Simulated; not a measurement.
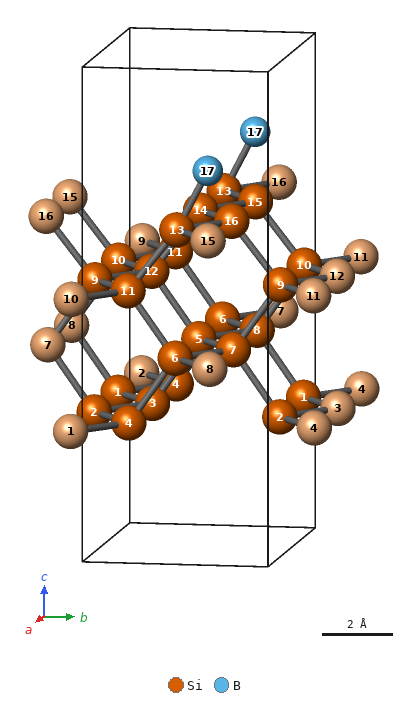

*The input geometry (ball-and-stick view of the cell of the calculation, with the vacuum cut short, seen slightly off an axis; neighbours outside the cell are drawn fainter; atoms are numbered from 1 in the order of the input). An atom can appear more than once, as a periodic image.*

Near neighbours in the periodic cell (some may lie outside the picture): Si has 3 Si at 2.29 to 2.35 Å; Si has 4 Si at 2.30 to 2.37 Å; Si has 1 B at 1.96 Å and 3 Si at 2.29 to 2.30 Å; B has 1 Si at 1.96 Å.

# Si16B: geometry relaxation (part 1 of 3)

Si16B (slab, 17 atoms in the cell), computed with DFT PBE+D3(BJ), scalar-relativistic, plane waves, PAW, spin-polarised.

The structure derives from an entry of the Crystallography Open Database. The input holds or restrains some coordinates. Forces given for the steps count only the free coordinates. It belongs to a series of runs on one base structure; here: B over the place (0/6, 1/6) of the surface cell, its height relaxed. Figures and captions count atoms from 1; the log counts them from 0 in places.

### What the program printed
```
Engine: dft, x86_64-unknown-linux-gnu
Pseudopotentials: kind: paw
Pseudopotential: Si, paw, valence charge 4, recommended cutoff 420 eV (normal), Si.paw
Pseudopotential: B, paw, valence charge 3, recommended cutoff 420 eV (normal), B.paw
Functional definition: PBE
  parameter kappa = 0.804
  parameter beta = 0.06672455060314922
  exchange = pbe_x(kappa = kappa, mu = beta*pi^2/3)
  correlation = pbe_c(beta = beta)
Crystal: 17 atoms, lattice volume = 1028.820 Å³
Basis set: ecut = 420 eV, 20069 PW (Γ), exchange–correlation on 108×80×360 points (8 copies of the dense FFT grid, shifted against one another)
Bands: 51, of which v1, the nominal top of the filled ones, is band 34 counted from 1 (33 counted from 0)
Symmetry: 2 space group operations
k-points: 12 of 24 (time reversal used)
Non-local potential: Si, projectors of the file, l = 0: 2, l = 1: 2, l = 2: 2
Non-local potential: B, projectors of the file, l = 0: 2, l = 1: 2, l = 2: 1
PAW form: soft (Blöchl's): semilocal exchange-correlation on the pseudo side does not see the compensation charge
PAW one-centre angular grid: Si, 110 points (default); XC on 64 Gauss nodes
PAW one-centre angular grid: B, 110 points (default); XC on 64 Gauss nodes
Initial density: superposition of atomic densities (neutral atoms: chi_scale 0, normalization atom)
Starting moments: Σ|m| = 1 μB on 1 of 17 sites
Initial wavefunctions: pseudopotential atomic-orbital guess
Functional: x = pbe(κ = 0.804, μ = 0.2195149727645171), c = pbe(β = 0.06672455060314922)
SCF iter   1: F=—  HF=-10323.233061 eV  |F-HF|=—  |Δ(HF+E_count)|=         —  Δρ=1.31e-2 (↑1.24e-2 ↓1.31e-2)  dr2=1.05e1  dr2_m=4.35e-2  M=0.626 μB ∫|m|=0.832 μB  β_m=0.30  ethr=3.10e-3  p=-0.000 e·Å  D=-2.03e-8 V/Å  ΔV_dip=0.00 eV  dr2_dipole=7.65e-1  V_vac-E_F(+/−)=6.32/6.32 eV  ⟨swp⟩=8.3  Hψ=7009  notcnv=0  defer=48
efield: sawtooth ramp at fractional position 0.9727 (placed from the atoms, in the widest stretch of the axis that holds none; the zero of the levels goes with the place), width 0.0400; the density the first Hamiltonian is built on has a dipole p = -0.000 e·Å; the dipole correction subtracts the counter field D = -2.03e-8 V/Å, which shifts the + side's vacuum level by +0.00 eV against the − side's; the planar-averaged density in the ramp window peaks in size at 4.1e-8 e/Å³
preconditioner: auto → LDOS  [metal: Δε(μ)=0.022 eV  Ē_g=7.390 eV  σ=0.050 eV  W_gap=0.24  n_scr=98 (ndim 8)  ℏωp=9.5 eV  f_vac=0.564  D(μ)=11.61/eV (n_scr^D=46)]
spin=Collinear: LDOS preconditioning applied to the charge; magnetization (m = ρ↑ − ρ↓) channel mixes plain (no charge-response kernel on spin).
SCF iter   2: F=—  HF=-10322.091644 eV  |F-HF|=—  |Δ(HF+E_count)|=    1.14e0  Δρ=9.07e-3 (↑8.52e-3 ↓9.07e-3)  dr2=5.71e0  dr2_m=3.05e-2  M=0.596 μB ∫|m|=0.788 μB  β_m=0.30  ethr=3.10e-3  p=-0.009 e·Å  D=-1.55e-3 V/Å  ΔV_dip=0.04 eV  dr2_dipole=5.35e-1  V_vac-E_F(+/−)=6.03/5.99 eV  ⟨swp⟩=2.5  Hψ=1794  notcnv=0  defer=152  κ⁻¹=1.0e0(r=1)
SCF iter   3: F=—  HF=-10321.215468 eV  |F-HF|=—  |Δ(HF+E_count)|=   8.76e-1  Δρ=3.00e-3 (↑3.00e-3 ↓2.92e-3)  dr2=1.01e0  dr2_m=2.05e-2  M=0.576 μB ∫|m|=0.738 μB  β_m=0.30  ethr=3.10e-3  p=-0.039 e·Å  D=-6.82e-3 V/Å  ΔV_dip=0.17 eV  dr2_dipole=1.30e-1  V_vac-E_F(+/−)=5.45/5.28 eV  ⟨swp⟩=3.0  Hψ=2162  notcnv=0  defer=152  κ⁻¹=1.0e-2(r=2)
SCF iter   4: F=—  HF=-10321.180863 eV  |F-HF|=—  |Δ(HF+E_count)|=   3.46e-2  Δρ=1.91e-3 (↑1.22e-3 ↓1.91e-3)  dr2=2.02e-1  dr2_m=1.29e-2  M=0.539 μB ∫|m|=0.713 μB  β_m=0.30  ethr=1.50e-3  p=-0.070 e·Å  D=-1.23e-2 V/Å  ΔV_dip=0.31 eV  dr2_dipole=1.90e-2  V_vac-E_F(+/−)=5.42/5.11 eV  ⟨swp⟩=3.0  Hψ=2055  notcnv=0  defer=248  κ⁻¹=1.3e-3(r=3)
SCF iter   5: F=—  HF=-10321.171820 eV  |F-HF|=—  |Δ(HF+E_count)|=   9.04e-3  Δρ=1.56e-3 (↑1.28e-3 ↓1.56e-3)  dr2=6.76e-2  dr2_m=9.03e-3  M=0.533 μB ∫|m|=0.702 μB  β_m=0.30  ethr=3.02e-4  p=-0.084 e·Å  D=-1.48e-2 V/Å  ΔV_dip=0.37 eV  dr2_dipole=1.11e-3  V_vac-E_F(+/−)=5.32/4.95 eV  ⟨swp⟩=3.0  Hψ=1921  notcnv=0  defer=248  κ⁻¹=1.2e-3(r=4)
SCF iter   6: F=—  HF=-10321.175727 eV  |F-HF|=—  |Δ(HF+E_count)|=   3.91e-3  Δρ=9.52e-4 (↑8.17e-4 ↓9.52e-4)  dr2=1.17e-2  dr2_m=6.47e-3  M=0.534 μB ∫|m|=0.702 μB  β_m=0.30  ethr=1.01e-4  p=-0.099 e·Å  D=-1.74e-2 V/Å  ΔV_dip=0.43 eV  dr2_dipole=2.55e-4  V_vac-E_F(+/−)=5.35/4.92 eV  ⟨swp⟩=2.7  Hψ=1832  notcnv=0  defer=248  κ⁻¹=1.6e-4(r=5)
SCF iter   7: F=—  HF=-10321.179921 eV  |F-HF|=—  |Δ(HF+E_count)|=   4.19e-3  Δρ=7.58e-4 (↑7.04e-4 ↓7.58e-4)  dr2=2.24e-3  dr2_m=4.70e-3  M=0.545 μB ∫|m|=0.713 μB  β_m=0.30  ethr=1.74e-5  p=-0.107 e·Å  D=-1.88e-2 V/Å  ΔV_dip=0.47 eV  dr2_dipole=3.33e-5  V_vac-E_F(+/−)=5.33/4.86 eV  ⟨swp⟩=2.9  Hψ=1596  notcnv=0  defer=248  κ⁻¹=6.3e-5(r=6)
SCF iter   8: F=—  HF=-10321.184756 eV  |F-HF|=—  |Δ(HF+E_count)|=   4.84e-3  Δρ=6.21e-4 (↑6.13e-4 ↓6.21e-4)  dr2=4.50e-4  dr2_m=3.53e-3  M=0.570 μB ∫|m|=0.735 μB  β_m=1.20  ethr=3.35e-6  p=-0.110 e·Å  D=-1.94e-2 V/Å  ΔV_dip=0.48 eV  dr2_dipole=1.76e-6  V_vac-E_F(+/−)=5.32/4.84 eV  ⟨swp⟩=2.6  Hψ=2011  notcnv=0  defer=248
Mixer restart at iter 8: flushing history
spin-set hold released at iteration 8 (site moments contracting): the magnetisation degrees of freedom join the quasi-Newton model from the next iteration; the mixer history was flushed
SCF iter   9: F=—  HF=-10321.197776 eV  |F-HF|=—  |Δ(HF+E_count)|=   1.30e-2  Δρ=4.66e-4 (↑4.43e-4 ↓4.66e-4)  dr2=7.49e-4  dr2_m=1.88e-3  M=0.698 μB ∫|m|=0.879 μB  β_m=0.52  ethr=6.72e-7  p=-0.111 e·Å  D=-1.95e-2 V/Å  ΔV_dip=0.48 eV  dr2_dipole=3.26e-5  V_vac-E_F(+/−)=5.32/4.84 eV  ⟨swp⟩=3.0  Hψ=2493  notcnv=0  defer=248
density mixer auto → msr1: a metal under ldos (density of states about μ 0.90 of a free-electron gas's, 98 screened modes)
SCF iter  10: F=—  HF=-10321.201415 eV  |F-HF|=—  |Δ(HF+E_count)|=   3.64e-3  Δρ=4.91e-4 (↑4.72e-4 ↓4.91e-4)  dr2=5.82e-4  dr2_m=2.15e-3  M=0.789 μB ∫|m|=0.988 μB  β_m=0.76  ethr=6.72e-7  p=-0.112 e·Å  D=-1.96e-2 V/Å  ΔV_dip=0.49 eV  dr2_dipole=6.41e-5  V_vac-E_F(+/−)=5.32/4.84 eV  ⟨swp⟩=2.5  Hψ=1851  notcnv=0  defer=248
SCF iter  11: F=—  HF=-10321.210771 eV  |F-HF|=—  |Δ(HF+E_count)|=   9.36e-3  Δρ=5.69e-4 (↑5.49e-4 ↓5.69e-4)  dr2=9.08e-4  dr2_m=2.90e-3  M=0.965 μB ∫|m|=1.220 μB  β_m=0.62  ethr=6.72e-7  p=-0.112 e·Å  D=-1.97e-2 V/Å  ΔV_dip=0.49 eV  dr2_dipole=1.56e-4  V_vac-E_F(+/−)=5.32/4.83 eV  ⟨swp⟩=3.8  Hψ=2582  notcnv=0  defer=248
SCF iter  12: F=-10321.240974 eV  HF=-10321.233851 eV  |F-HF|=7.12e-3  |Δ(HF+E_count)|=   2.31e-2  Δρ=5.70e-4 (↑5.04e-4 ↓5.70e-4)  dr2=7.79e-4  dr2_m=2.67e-3  M=1.181 μB ∫|m|=1.617 μB  β_m=0.94  ethr=6.72e-7  p=-0.112 e·Å  D=-1.98e-2 V/Å  ΔV_dip=0.49 eV  dr2_dipole=2.00e-5  V_vac-E_F(+/−)=5.32/4.83 eV  ⟨swp⟩=3.8  Hψ=2738  notcnv=0  defer=248
SCF iter  13: F=-10321.256445 eV  HF=-10321.250818 eV  |F-HF|=5.63e-3  |Δ(HF+E_count)|=   1.70e-2  Δρ=5.03e-4 (↑5.03e-4 ↓4.92e-4)  dr2=8.77e-4  dr2_m=2.29e-3  M=1.175 μB ∫|m|=1.893 μB  β_m=0.97  ethr=6.72e-7  p=-0.115 e·Å  D=-2.02e-2 V/Å  ΔV_dip=0.50 eV  dr2_dipole=2.04e-4  V_vac-E_F(+/−)=5.31/4.82 eV  ⟨swp⟩=3.6  Hψ=2709  notcnv=0  defer=248
SCF iter  14: F=-10321.276716 eV  HF=-10321.271745 eV  |F-HF|=4.97e-3  |Δ(HF+E_count)|=   2.09e-2  Δρ=4.92e-4 (↑4.92e-4 ↓4.63e-4)  dr2=1.24e-3  dr2_m=2.06e-3  M=1.087 μB ∫|m|=2.265 μB  β_m=0.99  ethr=6.72e-7  p=-0.117 e·Å  D=-2.05e-2 V/Å  ΔV_dip=0.51 eV  dr2_dipole=4.28e-6  V_vac-E_F(+/−)=5.30/4.80 eV  ⟨swp⟩=3.9  Hψ=2924  notcnv=0  defer=246
SCF iter  15: F=-10321.281913 eV  HF=-10321.276724 eV  |F-HF|=5.19e-3  |Δ(HF+E_count)|=   4.98e-3  Δρ=4.82e-4 (↑4.82e-4 ↓4.63e-4)  dr2=9.07e-4  dr2_m=2.04e-3  M=1.041 μB ∫|m|=2.347 μB  β_m=0.99  ethr=6.72e-7  p=-0.117 e·Å  D=-2.06e-2 V/Å  ΔV_dip=0.51 eV  dr2_dipole=2.51e-5  V_vac-E_F(+/−)=5.30/4.79 eV  ⟨swp⟩=2.9  Hψ=1956  notcnv=0  defer=246
SCF iter  16: F=-10321.278671 eV  HF=-10321.272285 eV  |F-HF|=6.39e-3  |Δ(HF+E_count)|=   4.44e-3  Δρ=5.61e-4 (↑5.58e-4 ↓5.61e-4)  dr2=1.65e-3  dr2_m=2.90e-3  M=0.995 μB ∫|m|=2.301 μB  β_m=0.70  ethr=6.72e-7  p=-0.117 e·Å  D=-2.05e-2 V/Å  ΔV_dip=0.51 eV  dr2_dipole=5.14e-4  V_vac-E_F(+/−)=5.30/4.79 eV  ⟨swp⟩=3.1  Hψ=2524  notcnv=0  defer=246  recentre
SCF iter  17: F=-10321.297900 eV  HF=-10321.297014 eV  |F-HF|=8.86e-4  |Δ(HF+E_count)|=   2.47e-2  Δρ=3.16e-4 (↑3.16e-4 ↓2.81e-4)  dr2=1.16e-3  dr2_m=7.95e-4  M=0.982 μB ∫|m|=2.729 μB  β_m=1.00  ethr=6.72e-7  p=-0.116 e·Å  D=-2.05e-2 V/Å  ΔV_dip=0.51 eV  dr2_dipole=3.93e-4  V_vac-E_F(+/−)=5.29/4.78 eV  ⟨swp⟩=4.5  Hψ=3278  notcnv=0  defer=246
SCF iter  18: F=-10321.299915 eV  HF=-10321.301846 eV  |F-HF|=1.93e-3  |Δ(HF+E_count)|=   4.83e-3  Δρ=2.36e-4 (↑2.23e-4 ↓2.36e-4)  dr2=2.65e-3  dr2_m=4.02e-4  M=0.977 μB ∫|m|=3.019 μB  β_m=1.00  ethr=6.72e-7  p=-0.118 e·Å  D=-2.07e-2 V/Å  ΔV_dip=0.51 eV  dr2_dipole=6.86e-4  V_vac-E_F(+/−)=5.29/4.77 eV  ⟨swp⟩=4.1  Hψ=2981  notcnv=0  defer=250
SCF iter  19: F=-10321.300294 eV  HF=-10321.299758 eV  |F-HF|=5.35e-4  |Δ(HF+E_count)|=   2.09e-3  Δρ=2.90e-4 (↑2.90e-4 ↓2.60e-4)  dr2=1.34e-3  dr2_m=6.33e-4  M=0.982 μB ∫|m|=3.126 μB  β_m=0.90  ethr=6.72e-7  p=-0.121 e·Å  D=-2.13e-2 V/Å  ΔV_dip=0.53 eV  dr2_dipole=2.16e-4  V_vac-E_F(+/−)=5.29/4.76 eV  ⟨swp⟩=3.1  Hψ=2371  notcnv=0  defer=257
SCF iter  20: F=-10321.300320 eV  HF=-10321.300084 eV  |F-HF|=2.36e-4  |Δ(HF+E_count)|=   3.26e-4  Δρ=2.67e-4 (↑1.93e-4 ↓2.67e-4)  dr2=1.02e-3  dr2_m=4.69e-4  M=0.988 μB ∫|m|=2.822 μB  β_m=0.73  ethr=6.72e-7  p=-0.121 e·Å  D=-2.13e-2 V/Å  ΔV_dip=0.53 eV  dr2_dipole=1.67e-4  V_vac-E_F(+/−)=5.29/4.77 eV  ⟨swp⟩=4.3  Hψ=2923  notcnv=0  defer=257
SCF iter  21: F=-10321.301570 eV  HF=-10321.301376 eV  |F-HF|=1.94e-4  |Δ(HF+E_count)|=   1.29e-3  Δρ=2.00e-4 (↑1.50e-4 ↓2.00e-4)  dr2=5.18e-4  dr2_m=2.74e-4  M=0.988 μB ∫|m|=2.863 μB  β_m=0.86  ethr=6.72e-7  p=-0.121 e·Å  D=-2.13e-2 V/Å  ΔV_dip=0.53 eV  dr2_dipole=1.08e-4  V_vac-E_F(+/−)=5.29/4.77 eV  ⟨swp⟩=2.2  Hψ=1972  notcnv=0  defer=255
SCF iter  22: F=-10321.303177 eV  HF=-10321.303154 eV  |F-HF|=2.36e-5  |Δ(HF+E_count)|=   1.78e-3  Δρ=3.91e-5 (↑3.33e-5 ↓3.91e-5)  dr2=9.70e-6  dr2_m=1.18e-5  M=0.987 μB ∫|m|=2.970 μB  β_m=0.93  ethr=6.72e-7  p=-0.121 e·Å  D=-2.13e-2 V/Å  ΔV_dip=0.53 eV  dr2_dipole=5.12e-7  V_vac-E_F(+/−)=5.29/4.77 eV  ⟨swp⟩=3.5  Hψ=2370  notcnv=0  defer=255
SCF iter  23: F=-10321.303213 eV  HF=-10321.303213 eV  |F-HF|=1.79e-7  |Δ(HF+E_count)|=   5.95e-5  Δρ=2.12e-5 (↑1.64e-5 ↓2.12e-5)  dr2=8.62e-6  dr2_m=2.88e-6  M=0.987 μB ∫|m|=3.002 μB  β_m=0.84  ethr=1.45e-8  p=-0.121 e·Å  D=-2.13e-2 V/Å  ΔV_dip=0.53 eV  dr2_dipole=7.48e-7  V_vac-E_F(+/−)=5.29/4.77 eV  ⟨swp⟩=31.6  Hψ=17328  notcnv=0
SCF iter  24: F=-10321.303228 eV  HF=-10321.303227 eV  |F-HF|=6.96e-7  |Δ(HF+E_count)|=   1.39e-5  Δρ=6.67e-6 (↑6.53e-6 ↓6.67e-6)  dr2=2.82e-7  dr2_m=3.91e-7  M=0.987 μB ∫|m|=2.993 μB  β_m=0.92  ethr=1.29e-8  p=-0.121 e·Å  D=-2.13e-2 V/Å  ΔV_dip=0.53 eV  dr2_dipole=1.41e-11  V_vac-E_F(+/−)=5.29/4.77 eV  ⟨swp⟩=16.8  Hψ=11575  notcnv=0
SCF iter  25: F=-10321.303229 eV  HF=-10321.303229 eV  |F-HF|=9.21e-9  |Δ(HF+E_count)|=   1.91e-6  Δρ=4.27e-6 (↑3.69e-6 ↓4.27e-6)  dr2=3.58e-7  dr2_m=1.28e-7  M=0.987 μB ∫|m|=2.994 μB  β_m=0.90  ethr=4.21e-10  p=-0.121 e·Å  D=-2.13e-2 V/Å  ΔV_dip=0.53 eV  dr2_dipole=9.19e-9  V_vac-E_F(+/−)=5.29/4.77 eV  ⟨swp⟩=13.1  Hψ=10059  notcnv=0
SCF iter  26: F=-10321.303230 eV  HF=-10321.303230 eV  |F-HF|=7.96e-8  |Δ(HF+E_count)|=   5.58e-7  Δρ=2.25e-6 (↑2.23e-6 ↓2.25e-6)  dr2=4.36e-8  dr2_m=4.40e-8  M=0.987 μB ∫|m|=2.994 μB  ethr=4.21e-10  p=-0.121 e·Å  D=-2.13e-2 V/Å  ΔV_dip=0.53 eV  dr2_dipole=2.47e-9  V_vac-E_F(+/−)=5.29/4.77 eV  ⟨swp⟩=12.5  Hψ=9754  notcnv=0
at 2 of the mixer's solves, the last at iteration 16, it left a direction of its history that read negative out of its fit and stepped the other way along it
SCF 1 converged in 26 iterations: F = -10321.303230 eV  dr2 = 4.36e-8
  greatest PAW one-centre occupation: 0.675 electrons in one spin orbital (limit 2), on the Si atom at site 1 (counted from 0), in its partial waves of l = 0
relax step   1: F+E_penalty+E_count = -10321.30322967 eV  Δ(F+E_penalty+E_count) = +0.000e0 eV  max|allowed force component| = 9.741e-1 eV/Å  Δτ_max = 0.0000 Å  (26 SCF iters, dr2 threshold 1.00e-5 eV, accepted)
Initial density: handed on by an earlier stage of this run
Starting moments: Σ|m| = 1 μB on 1 of 17 sites; this step starts from the density that it was given
Initial wavefunctions: those handed on with the density
iter 1 solved again at ethr=3.11e-5 eV; its pass at ethr=3.10e-3 eV (dr2=2.09e-2 eV) is discarded
```

The PBE+D3(BJ) relaxation behind this (17 atoms in its input) needed 7.8 min (wall time) on 4 threads of Intel Xeon at 2.5 GHz (Skylake/Cascade Lake), with a peak memory of 2.2 GiB. Launch command: `dft run input.yaml --threads 4 --pin off --max-ram 10240MiB --backend cpu --events-out ev --progress --plain --runs-dir out`. The host was shared with other jobs. The program was a development build.
